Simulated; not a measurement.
# Counting the atoms in a cell of RbMnF₃

RbMnF₃, cubic, space group Pm3̄m (No. 221); a = 4.260 Å. The picture shows the structure after relaxing cell and atoms with PBE with D3(BJ) dispersion.

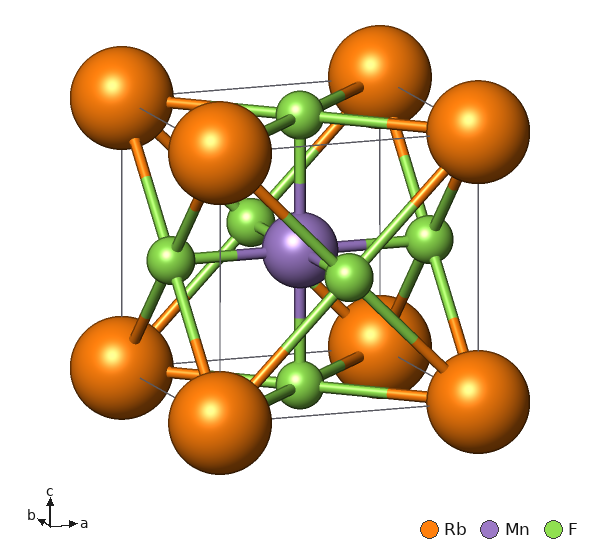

An atom on a face belongs half to this cell, one on an edge a quarter and one at a corner an eighth, since the neighbouring cells share it. That gives:

| element | place | drawn | share of each | atoms |
| --- | --- | --- | --- | --- |
| Rb | at a corner | 8 | 1/8 | 1 |
| Mn | inside | 1 | 1 | 1 |
| F | on a face | 6 | 1/2 | 3 |

So the cell holds 1 Rb, 1 Mn and 3 F, which is one formula unit of RbMnF₃.

Its volume is 77.29 Å³ and the atoms in it weigh 197.40 u, so the density is 197.40 × 1.6605 / 77.29 = 4.24 g/cm³.

The run (cell relaxation, PBE+D3(BJ), spin-polarised, RbMnF3, 10 atoms, k-mesh 6×6×6, cutoff 420 eV) took 11 s on 8 threads of Arm Neoverse V2, shared host.
